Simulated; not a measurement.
# TaGe3Pd2: a trial structure relaxed, part 4 of 4

The task: take a trial cell of TaGe3Pd2 to zero force and stress.

DFT PBE, scalar-relativistic, plane waves, PAW. Earlier steps stand in the parts before.

## Step 6: Full relaxation

The end of the coarse run is made exact in the group found at a tolerance of 0.06 Å and reduced to its primitive cell.

Input file input.yaml:

```yaml
crystal:
  lattice:
    - [5.3663253727, 0.0, 0.0]
    - [-2.6831626863, 4.6473740977, 0.0]
    - [0.0, 0.0, 4.2049745664]
  atoms:
    - { symbol: Ta, position: [0.0, 0.0, 0.0] }
    - { symbol: Ge, position: [0.5, 0.0, 0.5] }
    - { symbol: Ge, position: [0.5, 0.5, 0.5] }
    - { symbol: Ge, position: [0.0, 0.5, 0.5] }
    - { symbol: Pd, position: [0.3333333333, 0.6666666667, 0.0] }
    - { symbol: Pd, position: [0.6666666667, 0.3333333333, 0.0] }
basis:
  ecutwfc: 420
kpoints:
  mp_grid: { grid: [12, 12, 10] }
hamiltonian:
  xc: pbe
scf:
  occupations: { method: gaussian, width: 0.1 }
output:
  forces: true
  stress: true
  eigenvalues: true
  write_density: true
  write_potential: true
  elf: true
  volumetric_format: npy
relax:
  adjacent_minimum: "off"
  f_tol: 0.01
  max_steps: 80
  cell: { stress_tol: 0.05 }
```

Started as:

```console
> dft run input.yaml --threads 1 --pin off --max-ram 2560MiB --backend cpu --events-out ev --progress --plain --runs-dir out
```

Output:

```text
Warning: RAYON_NUM_THREADS=1 ignored (pool sized by the plan → 1); use --threads N
Engine: dft, x86_64-unknown-linux-gnu
Pseudopotentials: kind: paw
Pseudopotential: Ta, paw, valence charge 13, recommended cutoff 420 eV (normal), Ta.paw
Pseudopotential: Ge, paw, valence charge 14, recommended cutoff 420 eV (normal), Ge.paw
Pseudopotential: Pd, paw, valence charge 18, recommended cutoff 420 eV (normal), Pd.paw
Functional definition: PBE
  parameter kappa = 0.804
  parameter beta = 0.06672455060314922
  exchange = pbe_x(kappa = kappa, mu = beta*pi^2/3)
  correlation = pbe_c(beta = beta)
Crystal: 6 atoms, lattice volume = 104.869 Å³
Basis set: ecut = 420 eV, 2049 PW (Γ), exchange–correlation on 72×72×60 points (8 copies of the dense FFT grid, shifted against one another)
Bands: 55, of which v1, the nominal top of the filled ones, is band 46 counted from 1 (45 counted from 0)
Symmetry: 24 space group operations
Space group: P6/mmm (ITA 191), of the structure as read, at distance tolerance 4.7e-5 Å
k-points: 114 of 1440
Non-local potential: Ta, projectors of the file, l = 0: 3, l = 1: 2, l = 2: 2, l = 3: 1
Non-local potential: Ge, projectors of the file, l = 0: 2, l = 1: 2, l = 2: 3, l = 3: 1
Non-local potential: Pd, projectors of the file, l = 0: 2, l = 1: 2, l = 2: 2, l = 3: 1
PAW form: soft (Blöchl's): semilocal exchange-correlation on the pseudo side does not see the compensation charge
PAW one-centre angular grid: Ta, 590 points (default); XC on 64 Gauss nodes
PAW one-centre angular grid: Ge, 590 points (default); XC on 64 Gauss nodes
PAW one-centre angular grid: Pd, 590 points (default); XC on 64 Gauss nodes
Initial density: superposition of atomic densities (neutral atoms: chi_scale 0, normalization atom), corrected by the library's trained network
Initial wavefunctions: pseudopotential atomic-orbital guess
Functional: x = pbe(κ = 0.804, μ = 0.2195149727645171), c = pbe(β = 0.06672455060314922)
SCF iter   1: F=—  HF=-36760.987530 eV  |F-HF|=—  |Δ(HF+E_count)|=         —  Δρ=1.00e-2  dr2=2.24e-1  ethr=1.77e-3  ⟨swp⟩=5.9  Hψ=21923  notcnv=0  defer=2
preconditioner: auto → Kerker (q_TF=auto, 2.665 Å⁻¹)  [metal: Δε(μ)=0.012 eV  Ē_g=16.095 eV  σ=0.100 eV  W_gap=0.07  n_scr=26 (ndim 8)  ℏωp=29.7 eV  f_vac=0.000  D(μ)=5.01/eV (n_scr^D=44)]
SCF iter   2: F=—  HF=-36760.972684 eV  |F-HF|=—  |Δ(HF+E_count)|=   1.48e-2  Δρ=5.20e-3  dr2=6.96e-2  ethr=2.47e-4  ⟨swp⟩=1.0  Hψ=7296  notcnv=0  defer=2
SCF iter   3: F=—  HF=-36760.966360 eV  |F-HF|=—  |Δ(HF+E_count)|=   6.32e-3  Δρ=7.11e-4  dr2=9.98e-4  ethr=7.64e-5  ⟨swp⟩=1.4  Hψ=6117  notcnv=0  defer=2
SCF iter   4: F=—  HF=-36760.966263 eV  |F-HF|=—  |Δ(HF+E_count)|=   9.71e-5  Δρ=2.65e-4  dr2=1.06e-4  ethr=1.10e-6  ⟨swp⟩=2.0  Hψ=9289  notcnv=0  defer=2
SCF iter   5: F=—  HF=-36760.966228 eV  |F-HF|=—  |Δ(HF+E_count)|=   3.50e-5  Δρ=1.09e-4  dr2=2.17e-5  ethr=1.16e-7  ⟨swp⟩=2.0  Hψ=9774  notcnv=0  defer=2
SCF iter   6: F=—  HF=-36760.966176 eV  |F-HF|=—  |Δ(HF+E_count)|=   5.25e-5  Δρ=4.05e-5  dr2=3.00e-6  ethr=2.39e-8  ⟨swp⟩=2.0  Hψ=9812  notcnv=0  defer=2
SCF iter   7: F=—  HF=-36760.966175 eV  |F-HF|=—  |Δ(HF+E_count)|=   3.61e-7  Δρ=9.96e-6  dr2=2.13e-7  ethr=3.29e-9  ⟨swp⟩=2.0  Hψ=8109  notcnv=0  defer=2
SCF iter   8: F=-36760.966175 eV  HF=-36760.966175 eV  |F-HF|=7.09e-9  |Δ(HF+E_count)|=   6.29e-9  Δρ=2.53e-6  dr2=1.15e-8  ethr=1.10e-10  ⟨swp⟩=11.4  Hψ=36729  notcnv=0
SCF 1 converged in 8 iterations: F = -36760.966175 eV  dr2 = 1.15e-8
relax step   1: F+E_penalty+E_count = -36760.96617544 eV  Δ(F+E_penalty+E_count) = +0.000e0 eV  max|allowed force component| = 1.561e-17 eV/Å  Δτ_max = 0.0000 Å  P = +0.483 GPa  Ω = 104.869 Å³  (8 SCF iters, dr2 threshold 1.00e-7 eV, accepted)
Crystal: 6 atoms, lattice volume = 105.358 Å³
Initial density: handed on by an earlier stage of this run
Initial wavefunctions: those handed on with the density
iter 1 solved again at ethr=5.29e-6 eV; its pass at ethr=3.10e-3 eV (dr2=4.81e-3 eV) is discarded
SCF iter   1: F=—  HF=-36760.967783 eV  |F-HF|=—  |Δ(HF+E_count)|=         —  Δρ=1.43e-3  dr2=5.30e-3  ethr=5.29e-6  ⟨swp⟩=2.1  Hψ=25068  notcnv=0
preconditioner: auto → Kerker (q_TF=auto, 2.662 Å⁻¹)  [metal: Δε(μ)=0.013 eV  Ē_g=16.006 eV  σ=0.100 eV  W_gap=0.08  n_scr=26 (ndim 8)  ℏωp=29.6 eV  f_vac=0.000  D(μ)=5.54/eV (n_scr^D=46)]
SCF iter   2: F=—  HF=-36760.967353 eV  |F-HF|=—  |Δ(HF+E_count)|=   4.30e-4  Δρ=6.40e-4  dr2=1.31e-3  ethr=5.29e-6  ⟨swp⟩=1.0  Hψ=6270  notcnv=0
SCF iter   3: F=—  HF=-36760.967186 eV  |F-HF|=—  |Δ(HF+E_count)|=   1.67e-4  Δρ=1.64e-4  dr2=9.41e-5  ethr=1.44e-6  ⟨swp⟩=1.0  Hψ=6270  notcnv=0
SCF iter   4: F=—  HF=-36760.967123 eV  |F-HF|=—  |Δ(HF+E_count)|=   6.25e-5  Δρ=6.26e-5  dr2=6.95e-6  ethr=1.03e-7  ⟨swp⟩=1.3  Hψ=6339  notcnv=0
iter 5 did not close the SCF: its close was put off for the readings that it lacked (scf_convergence_deferred on its scf_iter line)
SCF iter   5: F=-36760.967121 eV  HF=-36760.967121 eV  |F-HF|=5.75e-7  |Δ(HF+E_count)|=   1.81e-6  Δρ=1.79e-5  dr2=3.48e-7  ethr=7.63e-9  ⟨swp⟩=2.0  Hψ=10082  notcnv=0
SCF iter   6: F=-36760.967121 eV  HF=-36760.967121 eV  |F-HF|=8.65e-8  |Δ(HF+E_count)|=   2.19e-7  Δρ=9.80e-6  dr2=1.12e-7  ethr=3.82e-10  ⟨swp⟩=6.0  Hψ=39534  notcnv=0
SCF 2 converged in 6 iterations: F = -36760.967121 eV  dr2 = 1.12e-7
relax step   2: F+E_penalty+E_count = -36760.96712107 eV  Δ(F+E_penalty+E_count) = -9.456e-4 eV  max|allowed force component| = 7.421e-18 eV/Å  Δτ_max = 0.0000 Å  P = -0.082 GPa  Ω = 105.358 Å³  energy of the carried Pulay correction = -1.584e-4 eV  (6 SCF iters, dr2 threshold 6.00e-7 eV, accepted)
Crystal: 6 atoms, lattice volume = 105.314 Å³
iter 1 solved again at ethr=5.31e-8 eV; its pass at ethr=3.10e-3 eV (dr2=4.84e-5 eV) is discarded
SCF iter   1: F=—  HF=-36760.967378 eV  |F-HF|=—  |Δ(HF+E_count)|=         —  Δρ=1.88e-4  dr2=4.16e-5  ethr=5.31e-8  ⟨swp⟩=2.9  Hψ=25333  notcnv=0
preconditioner: auto → Kerker (q_TF=auto, 2.663 Å⁻¹)  [metal: Δε(μ)=0.005 eV  Ē_g=15.999 eV  σ=0.100 eV  W_gap=0.03  n_scr=26 (ndim 8)  ℏωp=29.6 eV  f_vac=0.000  D(μ)=5.63/eV (n_scr^D=58)]
SCF iter   2: F=—  HF=-36760.967327 eV  |F-HF|=—  |Δ(HF+E_count)|=   5.05e-5  Δρ=1.05e-4  dr2=1.51e-5  ethr=4.57e-8  ⟨swp⟩=1.0  Hψ=6270  notcnv=0
SCF iter   3: F=—  HF=-36760.967324 eV  |F-HF|=—  |Δ(HF+E_count)|=   3.31e-6  Δρ=2.21e-5  dr2=8.53e-7  ethr=1.66e-8  ⟨swp⟩=1.7  Hψ=6449  notcnv=0
SCF iter   4: F=—  HF=-36760.967324 eV  |F-HF|=—  |Δ(HF+E_count)|=   1.59e-7  Δρ=1.04e-5  dr2=1.84e-7  ethr=9.38e-10  ⟨swp⟩=2.1  Hψ=10205  notcnv=0
iter 5 did not close the SCF: its close was put off for the readings that it lacked (scf_convergence_deferred on its scf_iter line)
SCF iter   5: F=-36760.967324 eV  HF=-36760.967324 eV  |F-HF|=2.51e-8  |Δ(HF+E_count)|=   6.47e-8  Δρ=4.60e-6  dr2=3.40e-8  ethr=2.03e-10  ⟨swp⟩=2.0  Hψ=10051  notcnv=0
SCF iter   6: F=-36760.967324 eV  HF=-36760.967324 eV  |F-HF|=1.96e-9  |Δ(HF+E_count)|=   5.49e-9  Δρ=1.85e-6  dr2=4.01e-9  ethr=3.74e-11  ⟨swp⟩=5.2  Hψ=34179  notcnv=0
SCF 3 converged in 6 iterations: F = -36760.967324 eV  dr2 = 4.01e-9
relax step   3: F+E_penalty+E_count = -36760.96732354 eV  Δ(F+E_penalty+E_count) = -2.025e-4 eV  max|allowed force component| = 9.252e-18 eV/Å  Δτ_max = 0.0000 Å  P = -0.046 GPa  Ω = 105.314 Å³  energy of the carried Pulay correction = -1.495e-4 eV  (6 SCF iters, dr2 threshold 7.78e-8 eV, accepted)
Crystal: 6 atoms, lattice volume = 105.262 Å³
Basis set: ecut = 420 eV, 2061 PW (Γ), exchange–correlation on 72×72×60 points (8 copies of the dense FFT grid, shifted against one another)
iter 1 solved again at ethr=4.93e-8 eV; its pass at ethr=3.10e-3 eV (dr2=4.49e-5 eV) is discarded
SCF iter   1: F=—  HF=-36760.967441 eV  |F-HF|=—  |Δ(HF+E_count)|=         —  Δρ=1.70e-4  dr2=3.92e-5  ethr=4.93e-8  ⟨swp⟩=2.5  Hψ=25151  notcnv=0
preconditioner: auto → Kerker (q_TF=auto, 2.663 Å⁻¹)  [metal: Δε(μ)=0.008 eV  Ē_g=16.000 eV  σ=0.100 eV  W_gap=0.05  n_scr=26 (ndim 8)  ℏωp=29.6 eV  f_vac=0.000  D(μ)=5.67/eV (n_scr^D=58)]
SCF iter   2: F=—  HF=-36760.967400 eV  |F-HF|=—  |Δ(HF+E_count)|=   4.12e-5  Δρ=9.20e-5  dr2=1.24e-5  ethr=4.31e-8  ⟨swp⟩=1.0  Hψ=6272  notcnv=0
SCF iter   3: F=—  HF=-36760.967389 eV  |F-HF|=—  |Δ(HF+E_count)|=   1.05e-5  Δρ=2.04e-5  dr2=7.07e-7  ethr=1.36e-8  ⟨swp⟩=1.3  Hψ=6318  notcnv=0
SCF iter   4: F=—  HF=-36760.967389 eV  |F-HF|=—  |Δ(HF+E_count)|=   1.36e-7  Δρ=8.04e-6  dr2=1.12e-7  ethr=7.77e-10  ⟨swp⟩=2.5  Hψ=9555  notcnv=0
iter 5 did not close the SCF: its close was put off for the readings that it lacked (scf_convergence_deferred on its scf_iter line)
SCF iter   5: F=-36760.967389 eV  HF=-36760.967389 eV  |F-HF|=2.19e-8  |Δ(HF+E_count)|=   1.47e-8  Δρ=3.18e-6  dr2=1.66e-8  ethr=1.23e-10  ⟨swp⟩=2.0  Hψ=10048  notcnv=0
SCF iter   6: F=-36760.967389 eV  HF=-36760.967389 eV  |F-HF|=2.36e-9  |Δ(HF+E_count)|=   6.13e-9  Δρ=1.44e-6  dr2=2.61e-9  ethr=1.82e-11  ⟨swp⟩=5.0  Hψ=33232  notcnv=0
SCF 4 converged in 6 iterations: F = -36760.967389 eV  dr2 = 2.61e-9
relax step   4: F+E_penalty+E_count = -36760.96738895 eV  Δ(F+E_penalty+E_count) = -6.540e-5 eV  max|allowed force component| = 1.609e-17 eV/Å  Δτ_max = 0.0000 Å  P = +0.001 GPa  Ω = 105.262 Å³  energy of the carried Pulay correction = -1.375e-4 eV  (6 SCF iters, dr2 threshold 1.97e-8 eV, accepted)
Initial wavefunctions: pseudopotential atomic-orbital guess (no wavefunctions were taken with the density)
iter 1 solved again at ethr=4.72e-8 eV; its pass at ethr=3.10e-3 eV (dr2=4.29e-5 eV) is discarded
SCF iter   1: F=—  HF=-36760.967216 eV  |F-HF|=—  |Δ(HF+E_count)|=         —  Δρ=3.14e-4  dr2=2.16e-6  ethr=4.72e-8  ⟨swp⟩=3.6  Hψ=36310  notcnv=0
preconditioner: auto → Kerker (q_TF=auto, 2.663 Å⁻¹)  [metal: Δε(μ)=0.007 eV  Ē_g=16.001 eV  σ=0.100 eV  W_gap=0.04  n_scr=26 (ndim 8)  ℏωp=29.6 eV  f_vac=0.000  D(μ)=5.66/eV (n_scr^D=58)]
SCF iter   2: F=—  HF=-36760.967439 eV  |F-HF|=—  |Δ(HF+E_count)|=   2.23e-4  Δρ=1.59e-4  dr2=5.59e-7  ethr=2.37e-9  ⟨swp⟩=1.3  Hψ=6355  notcnv=0
SCF iter   3: F=—  HF=-36760.967525 eV  |F-HF|=—  |Δ(HF+E_count)|=   8.59e-5  Δρ=2.12e-6  dr2=2.03e-9  ethr=6.14e-10  ⟨swp⟩=1.0  Hψ=6270  notcnv=0
SCF iter   4: F=—  HF=-36760.967525 eV  |F-HF|=—  |Δ(HF+E_count)|=  2.69e-10  Δρ=4.15e-7  dr2=2.38e-10  ethr=2.23e-12  ⟨swp⟩=2.0  Hψ=10112  notcnv=0
iter 5 did not close the SCF: its close was put off for the readings that it lacked (scf_convergence_deferred on its scf_iter line)
SCF iter   5: F=-36760.967525 eV  HF=-36760.967525 eV  |F-HF|=1.46e-11  |Δ(HF+E_count)|=  2.18e-11  Δρ=1.72e-7  dr2=4.53e-11  ethr=1.00e-12  ⟨swp⟩=1.0  Hψ=6270  notcnv=0
iter 6 did not close the SCF: its close was put off for the readings that it lacked (scf_convergence_deferred on its scf_iter line)
SCF iter   6: F=-36760.967525 eV  HF=-36760.967525 eV  |F-HF|=1.46e-11  |Δ(HF+E_count)|=    0.00e0  Δρ=5.91e-8  dr2=8.17e-12  ethr=1.00e-12  ⟨swp⟩=1.0  Hψ=6270  notcnv=0
iter 7 did not close the SCF: its close was put off for the readings that it lacked (scf_convergence_deferred on its scf_iter line)
SCF iter   7: F=-36760.967525 eV  HF=-36760.967525 eV  |F-HF|=0.00e0  |Δ(HF+E_count)|=    0.00e0  Δρ=1.66e-8  dr2=4.69e-13  ethr=1.00e-12  ⟨swp⟩=1.0  Hψ=6270  notcnv=0
iter 8 did not close the SCF: its close was put off for the readings that it lacked (scf_convergence_deferred on its scf_iter line)
SCF iter   8: F=-36760.967525 eV  HF=-36760.967525 eV  |F-HF|=0.00e0  |Δ(HF+E_count)|=    0.00e0  Δρ=4.30e-9  dr2=2.71e-14  ethr=1.00e-12  ⟨swp⟩=1.0  Hψ=6270  notcnv=0
SCF iter   9: F=-36760.967525 eV  HF=-36760.967525 eV  |F-HF|=1.46e-11  |Δ(HF+E_count)|=    0.00e0  Δρ=9.47e-10  dr2=1.21e-15  ethr=1.00e-12  ⟨swp⟩=2.4  Hψ=18066  notcnv=0
SCF 5 converged in 9 iterations: F = -36760.967525 eV  dr2 = 1.21e-15
relax step   5: F+E_penalty+E_count = -36760.96752530 eV  Δ(F+E_penalty+E_count) = -1.364e-4 eV  max|allowed force component| = 1.494e-17 eV/Å  Δτ_max = 0.0000 Å  P = -0.000 GPa  Ω = 105.262 Å³  stress off target by 7.39e-4 GPa  SCF on the basis re-selected at this cell (its energy is not comparable with the rows above)  (9 SCF iters)
basis re-selected at this cell: Δ(F+E_penalty+E_count) = -1.364e-4 eV, ΔP = -0.001 GPa vs the last step (what re-selecting the basis moved, of the pressure what is left beyond the Pulay correction that the steps carried, after the strain that the cell walked since its last selection, with what the two solves' SCF thresholds leave and, on support functions, any second-order correction that the steps lacked; it is no measure of the basis error at this ecutwfc). This SCF's stress stands 7.39e-4 GPa from its target on what of the cell is left free (relax.cell.stress_tol is 5.00e-2 GPa) and its largest allowed force component is 1.49e-17 eV/Å (relax.f_tol is 1.00e-2 eV/Å): within both
SCF converged after 9 iterations
Free energy (F): -36760.967525 eV
Harris-Foulkes:  -36760.967525 eV  (|F-HF|=1.46e-11)
Internal energy: -36760.939231 eV  (E = F + TS)
E sigma→0 (E₀):  -36760.953378 eV
Entropy (-TS):   -0.028294 eV (-4.716 meV/atom)
Fermi energy:    15.442971 eV
--- Per-component energies (eV) ---
  E_band       = -814.368584
  E_kinetic    = 1725.720387
  E_local      = -11770.994339  (includes V_loc(G=0)·N_el)
  E_nonlocal   = 1699.086885
  E_hartree    = 5027.208691
  E_xc         = -782.336027
  E_vxc        = -820.903658  (∫ρ·V_xc dr)
  E_paw        = -21951.907658  (= ΣΔE_a)
  E_vpaw       = -1701.696673  (= ΣTr[D̂ρ^β])
  E_aug_tail   = 0.001433  (compensation charges beyond the density's cutoff)
  E_ewald      = -10707.718603
  E_smearing   = -0.028294  (= −TS)
  E_closure    = 0.000000  (closes the sum)
  Σ components = -36760.967525   (vs F -36760.967525, Δ=0.00e0)
--- Forces (eV/Å), atoms counted from 1 ---
  atom   1  Ta     0.00000000     0.00000000     0.00000000
  atom   2  Ge     0.00000000    -0.00000000     0.00000000
  atom   3  Ge     0.00000000     0.00000000     0.00000000
  atom   4  Ge     0.00000000    -0.00000000     0.00000000
  atom   5  Pd    -0.00000000     0.00000000     0.00000000
  atom   6  Pd     0.00000000    -0.00000000     0.00000000
  max |Σ_I F_I| component: 5.78e-19 eV/Å
--- Stress (GPa, compression-positive) ---
       -0.000300      -0.000000       0.000000
       -0.000000      -0.000300       0.000000
        0.000000       0.000000      -0.000739
  P = ⅓ Tr σ = -0.0004 GPa (-0.004 kbar)
--- Band table (eV; the first three rows and the last of 114) ---
  k-point 0: bands = ["-69.7765", "-69.7713", "-54.0111", "-35.6262", "-35.6182", "-35.5014", "-35.5014", "-35.4605", "-35.4605", "-20.4018", "-20.4018", "-20.3654", "-9.6997", "-9.6483", "-9.6483", "-9.5847", "-9.5146", "-9.5146", "-9.5104", "-9.4710", "-9.4710", "-9.4517", "-9.4517", "-9.4350", "-9.4215", "-9.4215", "-9.3833", "2.5291", "7.8797", "8.2874", "8.2874", "10.0712", "10.4941", "10.4941", "10.7007", "10.7007", "11.8376", "11.8376", "12.1505", "12.1505", "12.2508", "13.5539", "13.5539", "13.7344", "14.1765", "15.5761", "15.5761", "15.6063", "15.6063", "15.9258", "19.8574", "20.2842", "20.2842", "20.8031", "22.0705"]
  k-point 1: bands = ["-69.7764", "-69.7713", "-54.0111", "-35.6264", "-35.6182", "-35.5014", "-35.5014", "-35.4606", "-35.4606", "-20.4017", "-20.4017", "-20.3663", "-9.6994", "-9.6483", "-9.6483", "-9.5862", "-9.5141", "-9.5141", "-9.5098", "-9.4711", "-9.4711", "-9.4517", "-9.4517", "-9.4350", "-9.4215", "-9.4215", "-9.3833", "2.6000", "7.9840", "8.2258", "8.2258", "9.9630", "10.5848", "10.5848", "10.6620", "10.6620", "11.7923", "11.7923", "11.8463", "12.1986", "12.1986", "13.6095", "13.6095", "13.9244", "14.0365", "15.5089", "15.5089", "15.7061", "15.7061", "16.3692", "19.9958", "19.9958", "20.0177", "20.0199", "22.1209"]
  k-point 2: bands = ["-69.7764", "-69.7713", "-54.0111", "-35.6269", "-35.6184", "-35.5013", "-35.5013", "-35.4606", "-35.4606", "-20.4015", "-20.4015", "-20.3686", "-9.6985", "-9.6482", "-9.6482", "-9.5901", "-9.5130", "-9.5130", "-9.5082", "-9.4713", "-9.4713", "-9.4517", "-9.4517", "-9.4352", "-9.4215", "-9.4215", "-9.3833", "2.8004", "8.0837", "8.0837", "8.2876", "9.5311", "10.5539", "10.5539", "10.7930", "10.7930", "11.3090", "11.7194", "11.7194", "12.3593", "12.3593", "13.6113", "13.6863", "13.6863", "14.3317", "15.2987", "15.2987", "16.0342", "16.0342", "17.1686", "18.9743", "19.4478", "19.4478", "20.5630", "21.5797"]
  k-point 113: bands = ["-69.7738", "-69.7738", "-54.0110", "-35.6236", "-35.6236", "-35.5049", "-35.4809", "-35.4809", "-35.4566", "-20.4014", "-20.4014", "-20.3746", "-9.6156", "-9.5926", "-9.5926", "-9.5440", "-9.5440", "-9.5092", "-9.5092", "-9.4814", "-9.4814", "-9.4741", "-9.4619", "-9.4619", "-9.4556", "-9.4556", "-9.4498", "4.8585", "4.8585", "6.8940", "9.7736", "9.7736", "10.5680", "10.8855", "10.8855", "11.3861", "11.3861", "11.7074", "11.7487", "12.4231", "12.4231", "12.8962", "13.1596", "14.5913", "14.5913", "14.9566", "15.7543", "15.7543", "16.3305", "17.0415", "17.0415", "19.4389", "19.4389", "19.5823", "21.1023"]
--- Relaxed structure (4 steps of the walk, 4 accepted, 1 SCFs on fresh bases) ---
  F+E_penalty+E_count = -36760.96752530 eV   max|allowed force component| = 1.494e-17 eV/Å   (the final SCF, on the basis selected at the relaxed cell)
  cell:  # Å, volume = 105.2624 Å³
    - [5.36177812806508, -2.8842931452239754e-11, 0.0]
    - [-2.680889064007561, 4.643436068374554, 0.0]
    - [0.0, 0.0, 4.227900676935749]
  atoms:
    - { symbol: Ta, position: [1.2374175037209562e-36, -3.8727514156174295e-36, 0.0] }
    - { symbol: Ge, position: [0.5000000000000001, 8.077935669463161e-28, 0.5] }
    - { symbol: Ge, position: [0.5000000000000001, 0.49999999999999994, 0.5] }
    - { symbol: Ge, position: [-2.7755575615628914e-17, 0.5, 0.5] }
    - { symbol: Pd, position: [0.3333333333333333, 0.6666666666666667, 0.0] }
    - { symbol: Pd, position: [0.6666666666666669, 0.3333333333333333, 0.0] }
```

It took 6.7 min on 1 thread of Intel Xeon at 2.50GHz (Skylake/Cascade Lake), shared host; peak memory 0.76 GiB.

Step by step:

| step | E - E(step 1) (eV/cell) | largest force component (eV/Å) | pressure (GPa) | volume (Å³) |
| --- | --- | --- | --- | --- |
| 1 | 0.0000 | 0.0000 | 0.48 | 104.87 |
| 2 | -0.0009 | 0.0000 | -0.08 | 105.36 |
| 3 | -0.0011 | 0.0000 | -0.05 | 105.31 |
| 4 | -0.0012 | 0.0000 | 0.00 | 105.26 |
| 5 | -0.0013 | 0.0000 | 0.00 | 105.26 |

Step 1 is the start. Step 5 repeats the geometry before it on a plane-wave basis chosen anew for that cell, so its energy need not be comparable with the rows above.

|  | before | after | change |
| --- | --- | --- | --- |
| a (Å) | 5.366 | 5.362 | -0.1 % |
| b (Å) | 5.366 | 5.362 | -0.1 % |
| c (Å) | 4.205 | 4.228 | +0.5 % |
| volume (Å³/atom) | 17.48 | 17.54 | +0.4 % |
| shortest distance (Å) | 2.612 | 2.620 | +0.3 % |
| space group (0.01 Å) | P6/mmm | P6/mmm | same |

Forces and stress were held to the start's 24 operations: a distortion of lower symmetry was not tested.

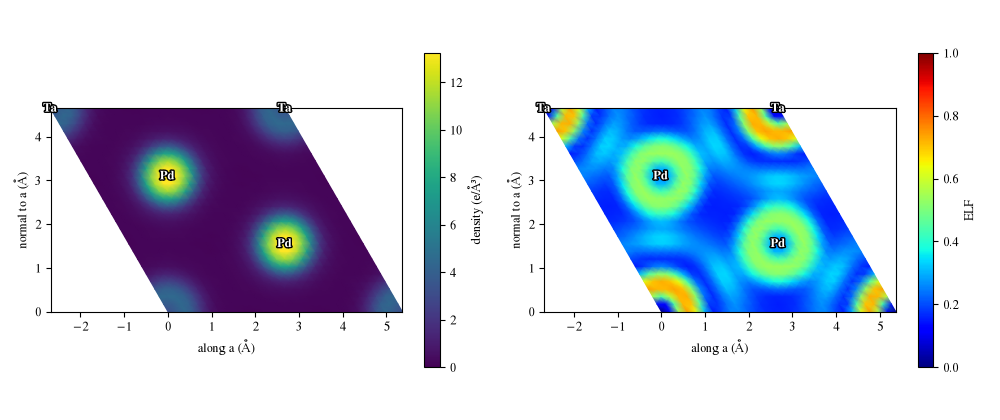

Density (left) and ELF (right) in a lattice plane of the grid's cell (edges 5.36 and 5.36 Å, at 0.000 of the third edge), which holds Ta and Pd. Only atoms in the plane are labelled. Both are smooth fields of the valence electrons: close to the nuclei they are not physical.

## Step 7: Results

This closing draws on all 4 parts. Changes of volume or cell count from the first structure of part 1.

```
                              quantity                                                                       value
symmetry at the end (tolerance 0.05 Å)                                                space group P6/mmm (No. 191)
                     conventional cell  a = 5.362 Å, b = 5.362 Å, c = 4.228 Å, α = 90.00°, β = 90.00°, γ = 120.00°
                                volume                                                               17.54 Å³/atom
              energy over the elements                                                               +0.32 eV/atom
                       gap on the mesh                                                                none (metal)
```

What this shows: The space group P6/mmm (No. 191) is kept, and the volume per atom grows by 4.7 % from the first guess. The formation energy is positive, so the separate elements lie lower. No finished test with a distortion of lower symmetry is shown, so the end may be a saddle point. The runs treat Ta without spin-orbit coupling. Other magnetic orders were not searched.
